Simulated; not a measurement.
# LiVS2: parallel and opposed starts, part 2 of 2

Aim: find out whether LiVS2 carries moments, and which collinear order costs least.

Plane-wave spin-polarised DFT; first run at PBEsol with U = 3.2 eV on V d; each input names its own settings.

So far, largest site moment (μB): step 2 (order 1, typed as ferro +) 1.80; step 3 (start 2: antiferro q=(0,0,1/2) +−) 1.75.

**4. Run 3 (antiferro q=(0,1/2,1/2) +−)**

Level of this step: PBEsol with U = 3.2 eV on V d; plane-wave spin-polarised DFT, collinear, default PAW files, self-consistent single point.

A self-consistent run from these starting moments shows which magnetic state they lead to.

The shells start from the occupation matrices of the lowest run so far, in the hope that the orders share one orbital state.

This order needs a doubled cell of 8 atoms.

This run holds the same structure in another cell (b 6.315 → 12.629 Å, c 12.629 → 12.133 Å, α 32.2 → 16.1°, β 32.2 → 28.3°).

input.yaml reads:

```yaml
crystal:
  lattice:
    - [1.7522880804, 1.0116839949, 5.9817660269]
    - [-3.5045761608, 2.0233679898, 11.9635320538]
    - [-1.7522880804, -1.0116839949, 11.9635320538]
  atoms:
    - { symbol: Li, position: [0.0, 0.0, 0.0] }
    - { symbol: Li, position: [0.0, 0.5, 0.0] }
    - { symbol: V, position: [0.5, 0.0, 0.5], spin: 2.0 }
    - { symbol: V, position: [0.5, 0.5, 0.5], spin: -2.0 }
    - { symbol: S, position: [0.756713, 0.0, 0.756713] }
    - { symbol: S, position: [0.756713, 0.5, 0.756713] }
    - { symbol: S, position: [0.243287, 0.0, 0.243287] }
    - { symbol: S, position: [0.243287, 0.5, 0.243287] }
magnetization:
  spin_polarized: true
kpoints:
  mp_grid: { grid: [8, 4, 8] }
hamiltonian:
  xc: pbesol
  hubbard:
    occupation_matrices:
      a1_more:
        matrix:
          - [0.1425, 0.0, 0.0724, 0.1109, 0.0]
          - [0.0, 0.6434, 0.0, 0.0, 0.3053]
          - [0.0724, 0.0, 0.6166, 0.2944, 0.0]
          - [0.1109, 0.0, 0.2944, 0.699, 0.0]
          - [0.0, 0.3053, 0.0, 0.0, 0.7028]
      a1_less:
        matrix:
          - [0.0815, 0.0, 0.0057, -0.0071, 0.0]
          - [0.0, 0.2141, 0.0, 0.0, -0.0962]
          - [0.0057, 0.0, 0.1977, -0.0902, 0.0]
          - [-0.0071, 0.0, -0.0902, 0.1256, 0.0]
          - [0.0, -0.0962, 0.0, 0.0, 0.1231]
    sites:
      - { site: 2, l: d, u_eff: 3.2, starting_ns: [{ spin: up, occupation_matrix: a1_more }, { spin: down, occupation_matrix: a1_less }] }
      - { site: 3, l: d, u_eff: 3.2, starting_ns: [{ spin: up, occupation_matrix: a1_less }, { spin: down, occupation_matrix: a1_more }] }
scf:
  occupations: { method: fermi_dirac, width: 0.1 }
  lower_state_search: "off"
checkpoint:
  write: ground.run
  compress: false
  write_wavefunctions: false
  write_every: 100000
```

On the command line:

```
> dft run input.yaml --threads 2 --pin off --max-ram 5120MiB --backend cpu --events-out ev --progress --plain --runs-dir out
```

Numbers of over 12 decimals in the logs are rounded to 6 here.

What it wrote:

```text
Warning: crystal.symmetry: narrowed to the stabiliser of the occupation matrices — unitary ops 4 → 2, anti-unitary 4 → 2; lowered by the specified shells (site 2, l: d), (site 3, l: d); largest admitted image defect 2.2e-16, smallest excluded 1.7e-1 — at a splitting's scale: the group the occupation matrices' own texture admits
[...]
Crystal: 8 atoms, lattice volume = 127.251 Å³
[...]
Free energy (F): -9720.440771 eV
[...]
Internal energy: -9720.439251 eV  (E = F + TS)
E sigma→0 (E₀):  -9720.440011 eV
Entropy (-TS):   -0.001521 eV (-0.190 meV/atom)
Fermi energy:    8.130118 eV
[...]
--- Specified on-site occupations, and those of the state reported ---
  electrons in the specified blocks: 7.0926 specified, 7.0924 found
[...]
Occupation matrices written to <dir>
[key lines of the parts left out:]
SCF converged after 24 iterations
Magnetization: 0.0000 μB (28.0000 up, 28.0000 down)
```

Wall time 36 s (2 threads of Arm Neoverse V2, shared host); peak memory 1.4 GiB; 71 s of CPU time.

Site moment by atom:

```tsv
atom	site moment (μB)
Li1	-0.01
Li2	0.01
V3	1.75
V4	-1.75
S5	0.02
S6	-0.02
S7	0.02
S8	-0.02
```

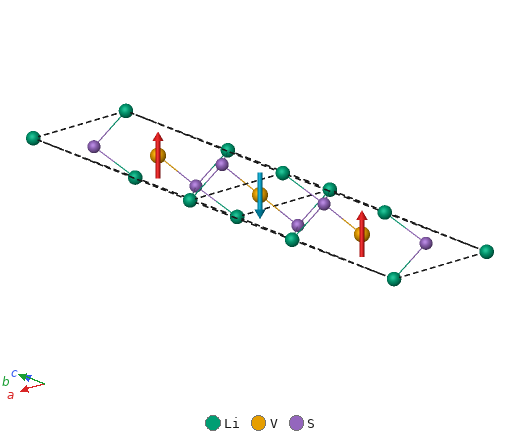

Site moment as arrows, the longest 1.75 μB. Up and down stand for the sign. Arrows give size and sign along the axis of quantisation, drawn up and down the page. The two directions have two colours. Bonds to atoms that aren't drawn are left out. Some periodic images of atoms are drawn too.

The run ends antiferromagnetic, with moments up to 1.75 μB, 0.451 meV an atom below the first run in free energy.

**5. Start 4: antiferro q=(1/2,1/2,1/2) +−**

The density is converged from the given moments; the state reached depends on that start.

The shells start from the occupation matrices of the lowest run so far, in the hope that the orders share one orbital state.

This order needs a doubled cell of 8 atoms.

This run holds the same structure in another cell (a 6.315 → 12.629 Å, b 12.629 → 12.133 Å, α 16.1 → 16.6°, β 28.3 → 16.1°, γ 32.2 → 16.1°).

input.yaml, the sections that differ from step 4:

```yaml
crystal:
  lattice:
    - [3.5045761608, 2.0233679898, 11.9635320538]
    - [0.0, 2.0233679898, 11.9635320538]
    - [1.7522880804, -1.0116839949, 11.9635320538]
  atoms:
    - { symbol: Li, position: [0.0, 0.0, 0.0] }
    - { symbol: Li, position: [0.5, 0.0, 0.0] }
    - { symbol: V, position: [0.75, 0.5, 0.5], spin: 2.0 }
    - { symbol: V, position: [0.25, 0.5, 0.5], spin: -2.0 }
    - { symbol: S, position: [0.6216435, 0.756713, 0.756713] }
    - { symbol: S, position: [0.1216435, 0.756713, 0.756713] }
    - { symbol: S, position: [0.8783565, 0.243287, 0.243287] }
    - { symbol: S, position: [0.3783565, 0.243287, 0.243287] }
kpoints:
  mp_grid: { grid: [4, 8, 8] }
# magnetization, hamiltonian, scf, checkpoint: as in step 4
```

What it wrote:

```text
[...]
Crystal: 8 atoms, lattice volume = 127.251 Å³
Basis set: ecut = 420 eV, 2463 PW (Γ), FFT grids on a1−a3, a2−a3, a3
Bands: 38, of which v1, the nominal top of the filled ones, is band 28 counted from 1 (27 counted from 0)
Symmetry: 4 space group operations
k-points: 78 of 256
[...]
Starting moments: Σ|m| = 4 μB on 2 of 8 sites
[...]
Free energy (F): -9720.440777 eV
[...]
Internal energy: -9720.439327 eV  (E = F + TS)
E sigma→0 (E₀):  -9720.440052 eV
Entropy (-TS):   -0.001450 eV (-0.181 meV/atom)
Fermi energy:    8.162258 eV
[...]
--- Specified on-site occupations, and those of the state reported ---
  electrons in the specified blocks: 7.0926 specified, 7.0945 found
[...]
Occupation matrices written to <dir>
[key lines of the parts left out:]
SCF converged after 18 iterations
Magnetization: 0.0000 μB (28.0000 up, 28.0000 down)
```

Wall time 18 s (2 threads); peak memory 0.85 GiB.

The run ends antiferromagnetic, with moments up to 1.80 μB, 0.452 meV an atom below the first run in free energy.

**6. Start 5: ferro +**

The same order again, its shells started from the orbital state of the lowest run.

input.yaml reads:

```yaml
crystal:
  lattice:
    - [1.7522880804, 1.0116839949, 5.9817660269]
    - [-1.7522880804, 1.0116839949, 5.9817660269]
    - [0.0, -2.0233679898, 5.9817660269]
  atoms:
    - { symbol: Li, position: [0.0, 0.0, 0.0] }
    - { symbol: V, position: [0.5, 0.5, 0.5], spin: 2.0 }
    - { symbol: S, position: [0.756713, 0.756713, 0.756713] }
    - { symbol: S, position: [0.243287, 0.243287, 0.243287] }
magnetization:
  spin_polarized: true
kpoints:
  mp_grid: { grid: [8, 8, 8] }
hamiltonian:
  xc: pbesol
  hubbard:
    occupation_matrices:
      a1_more:
        matrix:
          - [0.1425, 0.0, 0.0724, 0.1109, 0.0]
          - [0.0, 0.6434, 0.0, 0.0, 0.3053]
          - [0.0724, 0.0, 0.6166, 0.2944, 0.0]
          - [0.1109, 0.0, 0.2944, 0.699, 0.0]
          - [0.0, 0.3053, 0.0, 0.0, 0.7028]
      a1_less:
        matrix:
          - [0.0815, 0.0, 0.0057, -0.0071, 0.0]
          - [0.0, 0.2141, 0.0, 0.0, -0.0962]
          - [0.0057, 0.0, 0.1977, -0.0902, 0.0]
          - [-0.0071, 0.0, -0.0902, 0.1256, 0.0]
          - [0.0, -0.0962, 0.0, 0.0, 0.1231]
    sites:
      - { site: 1, l: d, u_eff: 3.2, starting_ns: [{ spin: up, occupation_matrix: a1_more }, { spin: down, occupation_matrix: a1_less }] }
scf:
  occupations: { method: fermi_dirac, width: 0.1 }
  lower_state_search: "off"
checkpoint:
  write: ground.run
  compress: false
  write_wavefunctions: false
  write_every: 100000
```

What it wrote:

```text
[...]
Crystal: 4 atoms, lattice volume = 63.625 Å³
Basis set: ecut = 420 eV, 1249 PW (Γ), FFT grids on a1−a3, a2−a3, a3
Bands: 19, of which v1, the nominal top of the filled ones, is band 14 counted from 1 (13 counted from 0)
Symmetry: 4 space group operations
k-points: 150 of 512
[...]
Starting moments: Σ|m| = 2 μB on 1 of 4 sites
[...]
Free energy (F): -4860.218580 eV
[...]
Internal energy: -4860.217789 eV  (E = F + TS)
E sigma→0 (E₀):  -4860.218185 eV
Entropy (-TS):   -0.000791 eV (-0.198 meV/atom)
Fermi energy:    8.167098 eV
[...]
--- Specified on-site occupations, and those of the state reported ---
  electrons in the specified blocks: 3.5463 specified, 3.5467 found
[...]
Occupation matrices written to <dir>
[key lines of the parts left out:]
SCF converged after 25 iterations
Magnetization: 2.0001 μB (15.0000 up, 13.0000 down)
```

It took 21 s on 2 threads; peak memory 0.58 GiB; 41 s of CPU time.

The run ends ferromagnetic, with moments up to 1.80 μB.

It ends on the same state as the earlier run of this order.

**7. Ranking**

Lowest of the starts tried; no proof of the ground state. Ranking, by row:

```tsv
typed order	final state	order kept	energy over the lowest (meV an atom)	energy (meV a magnetic atom)	largest moment (μB)	net moment (μB a cell)	atoms
antiferro q=(0,0,1/2) +-	antiferromagnetic	yes	0	0	1.749	0	8
antiferro q=(1/2,1/2,1/2) +-	antiferromagnetic	yes	0.082	0.329	1.805	0	8
antiferro q=(0,1/2,1/2) +-	antiferromagnetic	yes	0.083	0.332	1.748	0	8
ferro +	ferromagnetic	yes	0.534	2.138	1.802	2	4
```

**8. Outcome**

| Quantity | Value |
| --- | --- |
| lowest state found | antiferromagnetic (typed antiferro q=(0,0,1/2) +−) |
| largest site moment in that state | 1.75 μB |
| net moment a cell in that state | 0 μB |
| next state | antiferromagnetic, 0.329 meV a magnetic atom higher |

In words: Of the runs that finished, the antiferromagnetic state from the start «antiferro q=(0,0,1/2) +−» lies lowest, with moments up to 1.75 μB, 0.33 meV a magnetic atom below the next, another antiferromagnetic state. The two lowest states lie so close that the mesh, the functional or spin–orbit coupling could swap them. The moments on V change by no more than 4 % between the orders, so they keep their size.

To bear in mind: Only 4 distinct end states were reached, which is no proof of the ground state: further patterns and wavevectors are not in the ranking. The cell is a computed entry of a database, at its computed volume; whether it is the phase that this substance takes at low temperature was not checked, so the results belong to this structure alone. The program's own search for lower states was off in the run that this rests on.

[Logs and program files are shortened in this print: banners, set-up blocks, solver, clock and traceback lines can be left out without a mark of their own.]

[Logs are printed without paths, hosts, clocks, repeated set-up lines and the standing remarks that a program may print on its own settings, such as how far it seeks lower states.]

[Hosts, paths, dates, database ids (printed as entryN), source tags and the programs' standing remarks are cut or masked in the printed files.]

[Where a cell is said to come from a database of computed structures, the database is the Materials Project.]
